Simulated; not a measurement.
# C₂H₃ClGe: one molecule under many settings

Aim: run C₂H₃ClGe under a spread of inputs, and see what each costs and gives.

The runs use an electronic-structure code, Gaussian basis; the settings change from run to run.

## (1) The geometry

The geometry comes from an earlier relaxation with PBE0-D4 in a triple-zeta def2 set; it is a stationary point, not always the lowest conformer.

SMILES `Cl[C]1=[CH][GeH2]1`, 7 atoms, charge 0, spin multiplicity 1.

Atoms are counted from 1 here; the program's logs count them from 0.

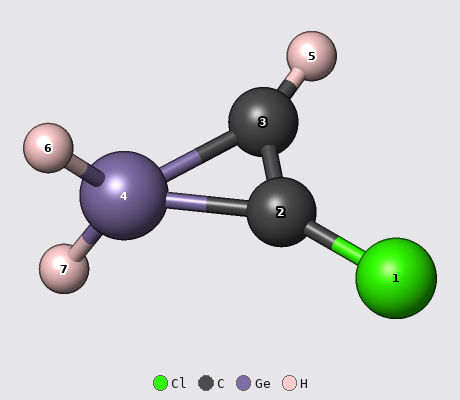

The structure; chlorine green, carbon dark grey, germanium purple, hydrogen pink; atoms are numbered from 1 in the order of the file.

## (2) B2GP-PLYP/def2-TZVP

Set apart from the defaults: the search for lower states set to full.

in.yaml reads:

```yaml
crystal:
  periodic: [false, false, false]
  atoms:
    - {symbol: Cl, position_ang: [-1.274080, -2.137499, 0.873293]}
    - {symbol: C, position_ang: [-0.377436, -0.799093, 0.321178]}
    - {symbol: C, position_ang: [0.900651, -0.493587, 0.210849]}
    - {symbol: Ge, position_ang: [-0.208209, 0.948993, -0.414589]}
    - {symbol: H, position_ang: [1.862078, -0.945941, 0.415944]}
    - {symbol: H, position_ang: [-0.438249, 2.181820, 0.463347]}
    - {symbol: H, position_ang: [-0.403455, 1.177107, -1.915721]}
basis:
  gaussian: {orbitals: def2-TZVP}
hamiltonian: {xc: {name: B2GP-PLYP}}
scf: {lower_state_search: full}
output: {forces: true}
```

The run is started by

```console
$ dft run in.yaml --threads 2 --pin off --events-out ev --progress --plain --max-ram 4352MiB
```

What it wrote:

```text
Functional definition: B2GP-PLYP
  name "B2GP-PLYP"
  cite "Karton, Tarnopolsky, Lamère, Schatz & Martin, J. Phys. Chem. A 112, 12868 (2008) doi:10.1021/jp801805p"
  cite "Becke, Phys. Rev. A 38, 3098 (1988) doi:10.1103/PhysRevA.38.3098"
  cite "Lee, Yang & Parr, Phys. Rev. B 37, 785 (1988) doi:10.1103/PhysRevB.37.785"
  parameter a = 0.65
  parameter c = 0.36
  exchange = (1 - a)*b88_x + a*exact_x
  correlation = (1 - c)*lyp_c + c*(mp2_os + mp2_ss)
1083 factors; integrals over basis functions are off by at most 9.0e-4 eV
mean field evaluation 1: about -71129.1020 eV, gradient 3.9e1 eV
mean field evaluation 2: about -71129.2641 eV, gradient 3.9e1 eV
mean field evaluation 4: about -71132.7978 eV, gradient 3.4e0 eV
mean field evaluation 8: about -71132.8376 eV, gradient 3.6e-1 eV
mean field evaluation 16: about -71132.8381 eV, gradient 6.3e-4 eV
mean field -71132.83807633 eV, -2614.0835837356 hartree, gradient 5.5e-6 eV, S^2 0.000000; 0 other end points of the search recorded, 0 dependent functions left out
16 core orbitals not correlated: weight in the atoms' cores, before any rotation towards them, 1.000 or more for the frozen orbitals, at most 0.000 for the correlated occupied ones
reference -71132.83819995 eV, -2614.0835882787 hartree; 16, 16 occupied and 133, 133 virtual orbitals, 1083 factors
second order -23.61744725 eV of doubles, -0.00000000 eV of singles
the calculation of the forces begins
Total energy: -71141.34048096 eV, -2614.3960413429 hartree
Atom 0 at    -1.274080    -2.137499     0.873293 Å, force    -0.108419    -0.177766     0.073487 eV/Å
Atom 1 at    -0.377436    -0.799093     0.321178 Å, force    -0.089707     0.072878    -0.032089 eV/Å
Atom 2 at     0.900651    -0.493587     0.210849 Å, force     0.332018    -0.036125     0.020112 eV/Å
Atom 3 at    -0.208209     0.948993    -0.414589 Å, force    -0.058967     0.206173    -0.087932 eV/Å
Atom 4 at     1.862078    -0.945941     0.415944 Å, force    -0.105780     0.037028    -0.017184 eV/Å
Atom 5 at    -0.438249     2.181820     0.463347 Å, force     0.016864    -0.092588    -0.076453 eV/Å
Atom 6 at    -0.403455     1.177107    -1.915721 Å, force     0.013990    -0.009598     0.120059 eV/Å
Dipole moment:     0.158573     0.263354    -0.108899 e Å
```

Run time: 14 s. Hardware: 2 threads of Arm Neoverse V1, shared host; peak memory 0.53 GiB.

Largest force 0.335 eV/Å, dipole 1.57 D.

## (3) wB97M-V/cc-pVTZ-DK

This run has high accuracy.

in.yaml: that of step 2 with these lines changed.

```diff
@@ -11,5 +11,4 @@
 basis:
-  gaussian: {orbitals: def2-TZVP}
-hamiltonian: {xc: {name: B2GP-PLYP}}
-scf: {lower_state_search: full}
-output: {forces: true}
+  gaussian: {orbitals: cc-pVTZ-DK}
+hamiltonian: {xc: {name: wB97M-V}}
+accuracy: high
```

The command is unchanged.

What it wrote:

```text
Functional definition: wB97M-V
  name "wB97M-V"
  cite "Mardirossian & Head-Gordon, J. Chem. Phys. 144, 214110 (2016) doi:10.1063/1.4952647"
  cite "Becke, J. Chem. Phys. 107, 8554 (1997) doi:10.1063/1.475007"
  cite "Vydrov & Van Voorhis, J. Chem. Phys. 133, 244103 (2010) doi:10.1063/1.3521275"
  # Of w^i u^j: cxij and so on, Table III.
  parameter omega = 0.3/bohr
  parameter cx = 0.15
  parameter cx01 = 1.007
  parameter cx10 = 0.259
  parameter css00 = 0.443
  parameter css04 = -1.437
  parameter css10 = -4.535
  parameter css20 = -3.390
  parameter css43 = 4.278
  parameter cos00 = 1.000
  parameter cos10 = 1.358
  parameter cos20 = 2.924
  parameter cos21 = -8.812
  parameter cos60 = -1.390
  parameter cos61 = 9.142
  parameter b = 6.0
  parameter c = 0.01
  gx(w, u) = 1 - cx + cx01*u + cx10*w
  gss(w, u) = css00 + css04*u^4 + css10*w + css20*w^2 + css43*w^4*u^3
  gos(w, u) = cos00 + cos10*w + (cos20 + cos21*u)*w^2 + (cos60 + cos61*u)*w^6
  exchange = spin_sum(e_x_unif_sr(omega)*gx(b97_w, b97_u_x)) + cx*exact_x_sr(omega) + exact_x_lr(omega)
  correlation = spin_sum(e_c_pw_mod_same_spin*gss(b97_w, b97_u_same))
      + integral(e_c_pw_mod_opposite_spin*gos(b97_w_opposite, b97_u_opposite)) + vv10(b, c)
2944 factors; integrals over basis functions are off by at most 4.4e-9 eV
432 factors; integrals over basis functions are off by at most 2.6e-9 eV
mean field evaluation 1: about -71784.9783 eV, gradient 4.1e1 eV
mean field evaluation 2: about -71785.2365 eV, gradient 3.8e1 eV
mean field evaluation 4: about -71788.5620 eV, gradient 1.0e0 eV
mean field evaluation 8: about -71788.6548 eV, gradient 1.4e-1 eV
mean field evaluation 16: about -71788.6549 eV, gradient 2.0e-4 eV
mean field -71788.65487356 eV, -2638.1844065052 hartree, gradient 9.8e-8 eV, S^2 0.000000; 0 other end points of the search recorded, 0 dependent functions left out
reference -71788.65487822 eV, -2638.1844066766 hartree; 32, 32 occupied and 147, 147 virtual orbitals, 2944 factors
Total energy: -71788.65487822 eV, -2638.1844066766 hartree
Relativity: scalar
```

It took 77 s on 2 threads of Arm Neoverse V1, shared host; peak memory 1.2 GiB.

## (4) MP2/aug-pcseg-2

This run has the search for lower states set to off.

in.yaml: that of step 3 with these lines changed.

```diff
@@ -11,4 +11,5 @@
 basis:
-  gaussian: {orbitals: cc-pVTZ-DK}
-hamiltonian: {xc: {name: wB97M-V}}
-accuracy: high
+  gaussian: {orbitals: aug-pcseg-2}
+hamiltonian: {xc: {name: HF}}
+correlation: {method: mp2}
+scf: {lower_state_search: off}
```

Launched as before.

What it wrote:

```text
Functional definition: HF
  name "HF"
  cite "Fock, Z. Phys. 61, 126 (1930) doi:10.1007/BF01340294"
  parent pbe
  exchange = exact_x
  correlation = 0
these checks for a lower state are left out or cut short: stability, starts, cluster_reference, orbital_swaps, neighbouring_geometries, increment
1682 factors; integrals over basis functions are off by at most 1.1e-3 eV
mean field evaluation 1: about -71081.1369 eV, gradient 3.1e1 eV
mean field evaluation 2: about -71081.3223 eV, gradient 3.1e1 eV
mean field evaluation 4: about -71084.1619 eV, gradient 3.7e0 eV
mean field evaluation 8: about -71084.2321 eV, gradient 2.9e-1 eV
mean field evaluation 16: about -71084.2331 eV, gradient 4.3e-6 eV
mean field -71084.23308829 eV, -2612.2973833710 hartree, gradient 4.3e-6 eV, S^2 0.000000; 0 other end points of the search recorded, 0 dependent functions left out
16 core orbitals not correlated: weight in the atoms' cores, before any rotation towards them, 1.000 or more for the frozen orbitals, at most 0.000 for the correlated occupied ones
reference -71084.23308829 eV, -2612.2973833710 hartree; 16, 16 occupied and 238, 238 virtual orbitals, 1682 factors
second order -18.94006520 eV of doubles, -0.00000000 eV of singles
Total energy: -71103.17315349 eV, -2612.9934179289 hartree
Checks for a lower state left out: stability, starts, cluster_reference, orbital_swaps, neighbouring_geometries, increment
```

It took 7.5 s on 2 threads of Arm Neoverse V1, shared host; peak memory 0.85 GiB.

## (5) r2SCAN50/def2-SVPD

in.yaml: that of step 4 with these lines changed.

```diff
@@ -11,5 +11,4 @@
 basis:
-  gaussian: {orbitals: aug-pcseg-2}
-hamiltonian: {xc: {name: HF}}
-correlation: {method: mp2}
-scf: {lower_state_search: off}
+  gaussian: {orbitals: def2-SVPD}
+hamiltonian: {xc: {name: r2SCAN50}}
+output: {forces: true}
```

Launched as before.

What it wrote:

```text
Functional definition: r2SCAN50
  name "r2SCAN50"
  cite "Bursch, Neugebauer, Ehlert & Grimme, J. Chem. Phys. 156, 134105 (2022) doi:10.1063/5.0086040"
  cite "Furness, Kaplan, Ning, Perdew & Sun, J. Phys. Chem. Lett. 11, 8208 (2020) doi:10.1021/acs.jpclett.0c02405"
  cite "Furness, Kaplan, Ning, Perdew & Sun, J. Phys. Chem. Lett. 11, 9248 (2020) doi:10.1021/acs.jpclett.0c03077"
  parent r2scan
  parameter a = 0.5
  parameter k0 = 0.174
  parameter k1 = 0.065
  parameter a1 = 4.9479
  exchange = (1 - a)*r2scan_x(k0 = k0, k1 = k1, a1 = a1) + a*exact_x
  correlation = r2scan_c
1256 factors; integrals over basis functions are off by at most 1.3e-3 eV
mean field evaluation 1: about -71142.0538 eV, gradient 3.3e1 eV
mean field evaluation 2: about -71141.6179 eV, gradient 3.5e1 eV
mean field evaluation 4: about -71144.7845 eV, gradient 8.1e-1 eV
mean field evaluation 8: about -71144.9032 eV, gradient 7.6e-2 eV
mean field evaluation 16: about -71144.9032 eV, gradient 6.8e-5 eV
mean field -71144.90322783 eV, -2614.5269698754 hartree, gradient 6.8e-5 eV, S^2 0.000000; 0 other end points of the search recorded, 0 dependent functions left out
the calculation of the forces begins
reference -71144.90323652 eV, -2614.5269701947 hartree; 32, 32 occupied and 97, 97 virtual orbitals, 1256 factors
Total energy: -71144.90323652 eV, -2614.5269701947 hartree
Atom 0 at    -1.274080    -2.137499     0.873293 Å, force     0.040240     0.020244    -0.007961 eV/Å
Atom 1 at    -0.377436    -0.799093     0.321178 Å, force     0.157904     0.322124    -0.133728 eV/Å
Atom 2 at     0.900651    -0.493587     0.210849 Å, force    -0.322114     0.155202    -0.070255 eV/Å
Atom 3 at    -0.208209     0.948993    -0.414589 Å, force     0.073807    -0.242207     0.103367 eV/Å
Atom 4 at     1.862078    -0.945941     0.415944 Å, force    -0.012199    -0.007529     0.003001 eV/Å
Atom 5 at    -0.438249     2.181820     0.463347 Å, force     0.034006    -0.205479    -0.140344 eV/Å
Atom 6 at    -0.403455     1.177107    -1.915721 Å, force     0.028357    -0.042355     0.245920 eV/Å
Dipole moment:     0.178525     0.308052    -0.127484 e Å
```

Wall time 6.5 s (2 threads of Arm Neoverse V1, shared host).

Largest force 0.383 eV/Å, dipole 1.82 D.

## (6) B97/def2-SVP

in.yaml: that of step 5 with these lines changed.

```diff
@@ -11,4 +11,4 @@
 basis:
-  gaussian: {orbitals: def2-SVPD}
-hamiltonian: {xc: {name: r2SCAN50}}
+  gaussian: {orbitals: def2-SVP}
+hamiltonian: {xc: {name: B97}}
 output: {forces: true}
```

Same command.

What it wrote:

```text
Functional definition: B97
  name "B97"
  cite "Becke, J. Chem. Phys. 107, 8554 (1997) doi:10.1063/1.475007"
  parameter cx = 0.1943
  parameter cx0 = 0.8094
  parameter cx1 = 0.5073
  parameter cx2 = 0.7481
  parameter css0 = 0.1737
  parameter css1 = 2.3487
  parameter css2 = -2.4868
  parameter cos0 = 0.9454
  parameter cos1 = 0.7471
  parameter cos2 = -4.5961
  exchange = spin_sum(e_x_unif_s*poly(b97_u_x, cx0, cx1, cx2)) + cx*exact_x
  correlation = spin_sum(e_c_pw_same_spin*poly(b97_u_same, css0, css1, css2))
      + integral(e_c_pw_opposite_spin*poly(b97_u_opposite, cos0, cos1, cos2))
922 factors; integrals over basis functions are off by at most 1.4e-3 eV
mean field evaluation 1: about -71137.1271 eV, gradient 5.0e1 eV
mean field evaluation 2: about -71125.1580 eV, gradient 7.9e1 eV
mean field evaluation 4: about -71143.3528 eV, gradient 2.9e0 eV
mean field evaluation 8: about -71143.4639 eV, gradient 4.8e-1 eV
mean field evaluation 16: about -71143.4645 eV, gradient 5.7e-5 eV
mean field -71143.46453696 eV, -2614.4740989611 hartree, gradient 5.7e-5 eV, S^2 0.000000; 0 other end points of the search recorded, 0 dependent functions left out
the calculation of the forces begins
reference -71143.46455626 eV, -2614.4740996703 hartree; 32, 32 occupied and 61, 61 virtual orbitals, 922 factors
Total energy: -71143.46455626 eV, -2614.4740996703 hartree
Atom 0 at    -1.274080    -2.137499     0.873293 Å, force    -0.370419    -0.541571     0.223296 eV/Å
Atom 1 at    -0.377436    -0.799093     0.321178 Å, force    -0.527574     0.008845    -0.011451 eV/Å
Atom 2 at     0.900651    -0.493587     0.210849 Å, force     0.634638     0.212530    -0.080473 eV/Å
Atom 3 at    -0.208209     0.948993    -0.414589 Å, force    -0.083802     0.375528    -0.159816 eV/Å
Atom 4 at     1.862078    -0.945941     0.415944 Å, force     0.375092    -0.177116     0.080284 eV/Å
Atom 5 at    -0.438249     2.181820     0.463347 Å, force    -0.015089     0.093289     0.050792 eV/Å
Atom 6 at    -0.403455     1.177107    -1.915721 Å, force    -0.012846     0.028496    -0.102632 eV/Å
Dipole moment:     0.137117     0.224121    -0.092644 e Å
```

Run time: 4.3 s. Hardware: 2 threads of Arm Neoverse V1, shared host.

Largest force 0.693 eV/Å, dipole 1.34 D.

(Continued in part 2 of 2.)
